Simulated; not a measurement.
# MgF2 (P4_2/mnm): P_Mg, q = +1, part 2 of 2

Aim: the structure, spin and electronic states of P_Mg in MgF2 (P4_2/mnm) with charge +1. The model is a cell of 72 host atoms with 1 Mg taken out and 1 P put in.

Plane-wave PAW DFT, PBEsol; relaxation and single points of a defect supercell at fixed charge in a uniform background.

So far: The starting structure; Relaxing the atoms, PBEsol.

## (2) Relaxing the atoms, PBEsol (continued)

Level of this step: plane-wave PAW DFT, PBEsol; relaxation of all atoms of a defect supercell at fixed charge in a uniform background; PAW set soft_1.

Step by step:

```tsv
step	energy less that of the first step (eV)	largest force component (eV/Å)
1	0.0000	1.0814
2	-0.6080	0.6432
3	-1.0099	0.1953
4	-1.0334	0.0967
5	-1.0410	0.0378
6	-1.0430	0.0361
7	-1.0580	0.2641
8	-1.0710	0.1641
9	-1.0986	0.1491
10	-1.0868	0.3390
11	-1.1319	0.0995
12	-1.1477	0.0238
13	-1.1483	0.0179
```

Relaxation step 10 was tried and not accepted.

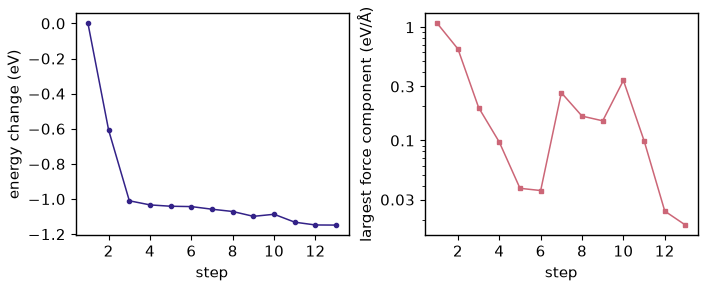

Energy and largest force along the relaxation.

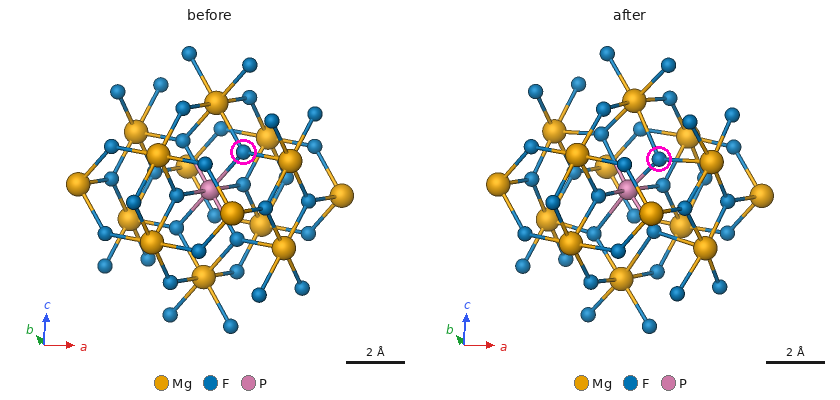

Before and after: the atoms that start within 5 Å of the centre. F54, which moves most, is ringed if it is among them.

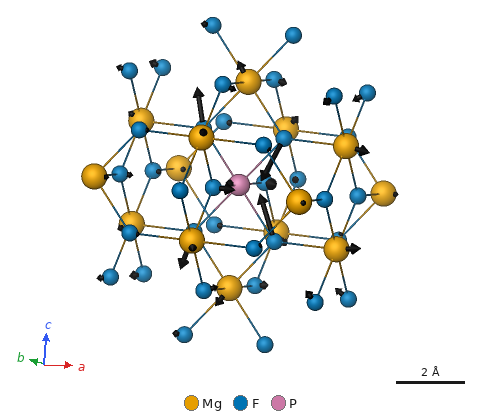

Displacements in the relaxation from the typed sites near the centre, exaggerated; the longest in the cell stands for 0.29 Å.

The atoms that moved most (Å, from the sites as typed, ahead of the random displacement):

```tsv
atom	dx	dy	dz	length
F54	-0.077	0.098	-0.263	0.291
F48	-0.076	0.098	0.263	0.291
F28	-0.023	0.090	-0.225	0.243
F34	-0.023	0.089	0.223	0.242
F71	0.008	-0.124	0.000	0.124
F15	0.082	-0.076	0.000	0.112
Mg49	0.074	-0.074	-0.016	0.106
Mg43	0.074	-0.074	0.015	0.106
```

The largest force component ends at 0.0179 eV/Å, within the tolerance of 0.02 eV/Å. The energy fell by 1.15 eV, counted from the randomly displaced start.

Neighbours of P68 at the end:

```tsv
atom	distance (Å)
F54	1.760
F48	1.761
F71	1.896
F15	2.012
F34	2.193
F28	2.195
Mg56	3.137
Mg62	3.137
```

## (3) Levels and charges at this geometry

The relaxed structure is kept and the sampling changed to a 2×2×2 shifted mesh. This run also reports how far each state near the gap is spread.

The sampling is now a 2×2×2 shifted mesh.

File qp1.point/input.yaml:

```yaml
crystal:
  checkpoint: "../qp1.relax.run"
  host: checkpoint
total_charge: 1
basis:
  ecutwfc: 420
  xc_grid: 2
hamiltonian:
  xc: pbesol
  pseudopotentials: { kind: paw, paw: { folder: soft_1 }, xc_functional: pbe }
kpoints:
  mp_grid: { grid: [2, 2, 2], shift: [0.5, 0.5, 0.5] }
scf:
  occupations: { method: fermi_dirac, width: 0.01 }
  max_iter: 60
output:
  forces: true
  eigenvalues: true
  charged_corrections:
    epsilon: [2.03, 2.03, 2.06]
    static_epsilon: [5.73, 5.73, 4.84]
    defect_position: [0.5, 0.5, 0.666667]
  eigenstates: { localisation: true }
  populations: true
  band_densities: [{ bands: [v1, v1] }, { bands: [c1, c1] }]
  write_density: true
  write_potential: true
  volumetric_format: npy
checkpoint:
  read: "../qp1.relax.run"
  write: "../qp1.point.run"
  compress: false
  write_wavefunctions: false
  write_every: 100000
```

Run with:

```console
dft run input.yaml --threads 4 --pin off --max-ram 15073MiB --backend cpu --events-out ev --progress --plain --runs-dir out
```

Numbers of over 12 decimals in the logs are rounded to 6 here.

Log:

```text
[...]
crystal.checkpoint: the structure is that of <dir>, a `relax` run, at its step 13: its result, under pbesol at a charge of 1 e; 72 atoms read, 0 with a starting moment; crystal.structure_sha256 for this input is
[...]
Crystal: 72 atoms, lattice volume = 791.292 Å³
Basis set: ecut = 420 eV, 15483 PW (Γ), exchange–correlation on 128×128×128 points (8 copies of the dense FFT grid, shifted against one another)
Bands: 357, of which v1, the nominal top of the filled ones, is band 285 counted from 1 (284 counted from 0)
Symmetry: 1 space group operations
[...]
k-points: 4 of 8 (time reversal used)
[...]
Stability of the state it starts from, as read at its close in the unpolarized treatment: not read negative (Ritz values of 1 − χ₀K, real part plus size of imaginary part, from 1.0 to 1.3, by its mixing steps under no symmetry)
[...]
iter 1 solved again at ethr=1.11e-7 eV; its pass at ethr=3.10e-3 eV (dr2=6.35e-4 eV) is discarded
[...]
SCF iter   3: F=-83257.706848 eV  HF=-83257.706848 eV  |F-HF|=7.32e-8  |Δ(HF+E_count)|=   4.39e-7  Δρ=3.83e-6  dr2=3.13e-8  ethr=1.75e-11  ⟨swp⟩=12.0  Hψ=9779  notcnv=0
SCF 1 converged in 3 iterations: F = -83257.706848 eV  dr2 = 3.13e-8
[...]
SCF converged after 3 iterations
Free energy (F): -83257.706848 eV
[...]
Internal energy: -83257.706848 eV  (E = F + TS)
E sigma→0 (E₀):  -83257.706848 eV
Fermi energy:    6.652523 eV
[...]
--- Forces (eV/Å), atoms counted from 1 ---
  atom   1  Mg    -0.00118512    -0.00135791     0.00135852
  atom   2  Mg     0.00257815    -0.00041809    -0.00023202
  [... 12 atoms left out ...]
  atom  15  F      0.00444833    -0.00457083     0.00124293
  [... 12 atoms left out ...]
  atom  28  F      0.00255679    -0.00204966     0.00013891
  [... 5 atoms left out ...]
  atom  34  F      0.00350048    -0.00122959     0.00318448
  atom  35  F     -0.00318520    -0.00090067    -0.00067019
  [... 12 atoms left out ...]
  atom  48  F      0.00151430    -0.00307434    -0.00361752
  [... 5 atoms left out ...]
  atom  54  F      0.00118875    -0.00315940     0.00582786
  [... 1 atom left out ...]
  atom  56  Mg    -0.00379091     0.00006871    -0.00331467
  [... 5 atoms left out ...]
  atom  62  Mg    -0.00393473     0.00024084     0.00448917
  [... 5 atoms left out ...]
  atom  68  P     -0.01760759     0.00173502    -0.00448719
  [... 2 atoms left out ...]
  atom  71  F      0.00602935     0.00214151    -0.00060166
  [... 1 atom left out ...]
  max |Σ_I F_I| component: 6.61e-5 eV/Å
[...]
F Makov-Payne    = n/a  (the rows are of the electrons' constant alone; dft place-levels tells what screens the charge)
[...]
--- Band table (eV) ---
[...]
[... further k-points left out ...]
--- Löwdin populations: 72 sites ---
  site symbol       q [e]
     0     Mg      8.3424
     1     Mg      8.3411
  [... 12 atoms left out ...]
    14      F      7.6057
  [... 12 atoms left out ...]
    27      F      7.6779
  [... 5 atoms left out ...]
    33      F      7.6774
    34      F      7.7741
  [... 12 atoms left out ...]
    47      F      7.4807
  [... 5 atoms left out ...]
    53      F      7.4803
  [... 1 atom left out ...]
    55     Mg      8.3434
  [... 5 atoms left out ...]
    61     Mg      8.3434
  [... 5 atoms left out ...]
    67      P      3.5875
  [... 2 atoms left out ...]
    70      F      7.5541
  [... 1 atom left out ...]
  spilling = 0.004416 (of n_electrons = 570.000000)
--- Band densities, each state counted as filled ---
  window                                       electrons  max residual (eV)  cut levels
  bands: [v1, v1]                               2.000000             1.5e-9           0
  bands: [c1, c1]                               2.000000             2.0e-4           0
```

The job ended after 81 s (4 threads of Arm Neoverse V1, shared host; peak memory 4.8 GiB).

Under PBEsol at a 2×2×2 shifted mesh the largest force component on this structure is 0.02 eV/Å.

States next to the filling edge at the first k-point, on the run's own zero (eigenstates.tsv). The participation number counts the atoms that a state is spread over, of 72; bands count from 0.

```tsv
spin	band	energy (eV)	occupation	participation	largest share on	share
both	279	1.969	2.00	25.7	F23	0.09
both	280	2.003	2.00	23.5	F58	0.10
both	281	2.054	2.00	15.7	F29	0.16
both	282	2.070	2.00	15.9	F27	0.14
both	283	2.240	2.00	28.1	F27	0.07
both	284	4.055	2.00	5.7	P68	0.32
both	285	9.244	0.00	4.7	P68	0.42
both	286	9.454	0.00	5.7	P68	0.38
both	287	9.565	0.00	4.7	P68	0.42
both	288	10.069	0.00	33.3	P68	0.13
both	289	11.107	0.00	58.9	F6	0.03
```

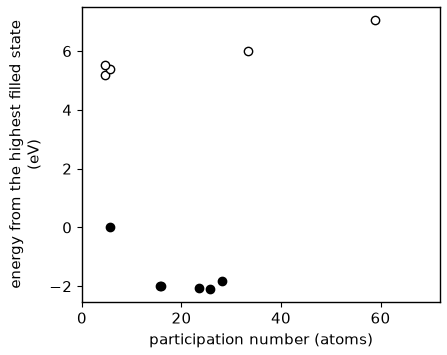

States next to the filling edge at the first k-point: energy against spread. Filled marks are occupied, open marks empty.

Under PBEsol at the first k-point of a 2×2×2 shifted mesh, the highest filled state is spread over 6 of 72 atoms, and the lowest empty one, 5.19 eV above it, is spread over 5 of 72 atoms.

Löwdin populations of the atoms near the centre, and their excess over far atoms of the same element, which can also hold differences between inequivalent host sites (the log counts sites from 0):

```tsv
atom	distance from the centre (Å)	electrons	excess
P68	0.06	3.587	-
F48	1.72	7.481	-0.294
F54	1.72	7.480	-0.295
F71	1.91	7.554	-0.221
F15	1.99	7.606	-0.169
F28	2.23	7.678	-0.097
F34	2.23	7.677	-0.097
Mg62	3.14	8.343	0.002
```

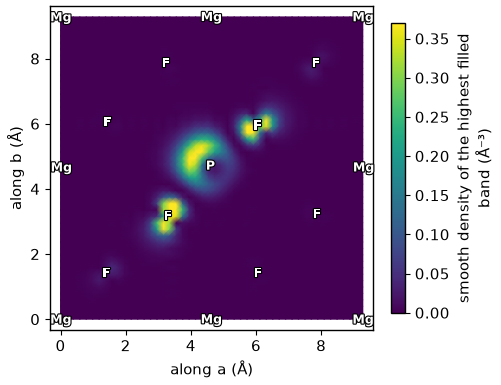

Smooth density of the highest filled band in the ab plane at fractional z = 0.667, through the centre, with atoms of Mg and F and P within 0.45 Å of it.

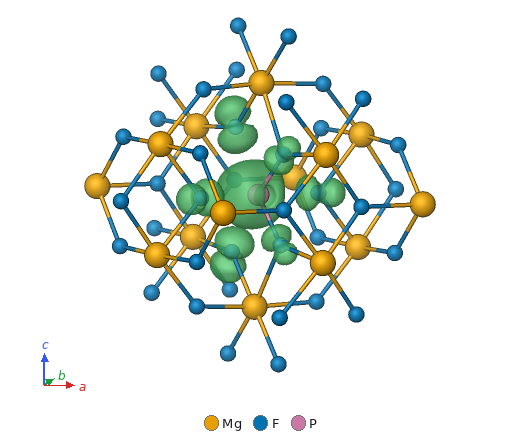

Surface of smooth density of the highest filled band = 0.058 Å⁻³, which holds about 70 % of the integral of its size. Atoms within 5.5 Å of the centre are drawn.

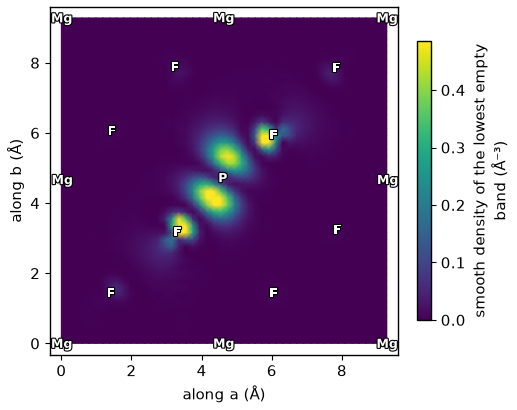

Smooth density of the lowest empty band in the ab plane at fractional z = 0.667, through the centre, with atoms of Mg and F and P within 0.45 Å of it.

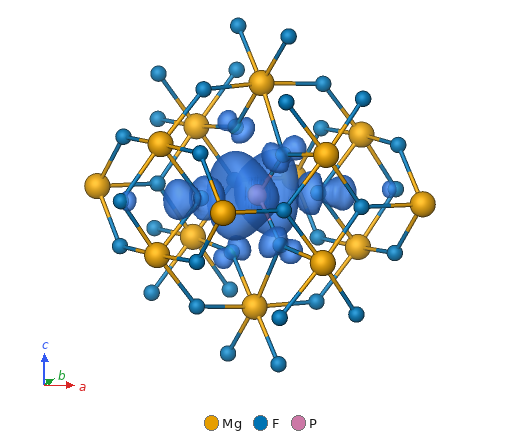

Surface of smooth density of the lowest empty band = 0.025 Å⁻³, which holds about 70 % of the integral of its size. Atoms within 5.5 Å of the centre are drawn.

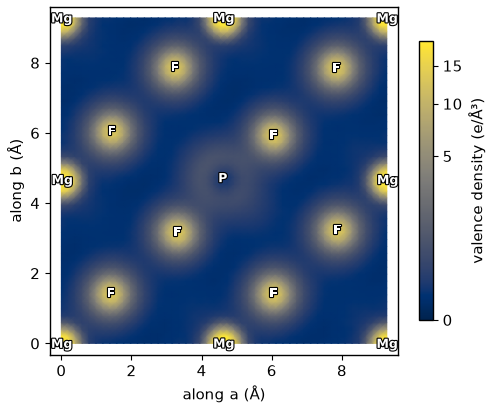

Valence density in the ab plane at fractional z = 0.667, through the centre, with atoms of Mg and F and P within 0.45 Å of it. It is the smooth field of the valence electrons, not physical close to the nuclei. The colour scale is stretched toward low values.

From the caveats of place-levels on the PBEsol run of this state at a 2×2×2 shifted mesh, each cut to its opening words:

- charge +1: it parts from the run at its places by a charge that spreads by about 2.5 Å along one vector (1.6 Å or more is wide), by its potential at epsilon [2.03, 2.03, [...]
- charge +1: its alignment with the host at atomic sites is doubtful: the mean over the far sites moves by +0.0731 eV from their farther parts to their nearer, more than [...]
- charge +1: the far atoms show a dipole or second moment of the defect's charge, for which the correction takes or leaves out 0.07 eV: further moments aren't read, and the [...]
- charge +1: its displacements don't fall off away from the defect: farther atoms stand 0.027 Å off the host's places

## (4) Summary of results

```json
{
  "charge": "+1",
  "total moment": "none, the run has no spin polarisation",
  "energy gained in the first finished relaxation of this state as set up": "1.15 eV, from the randomly displaced start",
  "largest displacement from the ideal sites": "0.29 Å",
  "neighbours of P68": "F 1.76, F 1.76, F 1.90, F 2.01, F 2.19, F 2.19 Å",
  "move of P68 off its site": "0.06 Å",
  "highest filled state at the first k-point": "spread over 6 of 72 atoms",
  "lowest empty state at the first k-point": "5.19 eV above it, spread over 5 of 72 atoms"
}
```

At charge +1 the cell relaxes by 1.15 eV from its start (a figure that depends in part on that start) in its first finished relaxation; after the last one (PBEsol) atoms stand up to 0.29 Å from the ideal sites; at the first k-point the highest filled state is spread over 6 of 72 atoms and the lowest empty one lies 5.19 eV above it. place-levels (PBEsol) holds charge +1 at 0 μB, and puts (+2/+1) at 1.44 eV and (+1/0) at 4.78 eV above the valence top, with a gap of 6.89 eV. The energy fell by 1.148 eV from the randomly displaced start; against the sites as typed, F54 ends farthest off, by 0.29 Å. Against a neutral run at the same places, place-levels reads the difference in charge as wide (2.55 Å where it is widest against the cell, wide from 1.59 Å); the carrier so read can be that of either run. Keep in mind: PBEsol makes the gap too small and tends to spread out bound carriers.

[Logs are printed without paths, hosts, clocks, repeated set-up lines and the standing remarks that a program may print on its own settings, such as how far it seeks lower states.]

[Hosts, paths, dates, database ids (printed as entryN), source tags and the programs' standing remarks are cut or masked in the printed files.]

[A defect's name tells the site on which it was built; relaxed atoms can leave that site.]

[For some hosts the program warned that the k-mesh of the response run may be too coarse for force constants and the static dielectric constant; such warnings are not shown here.]
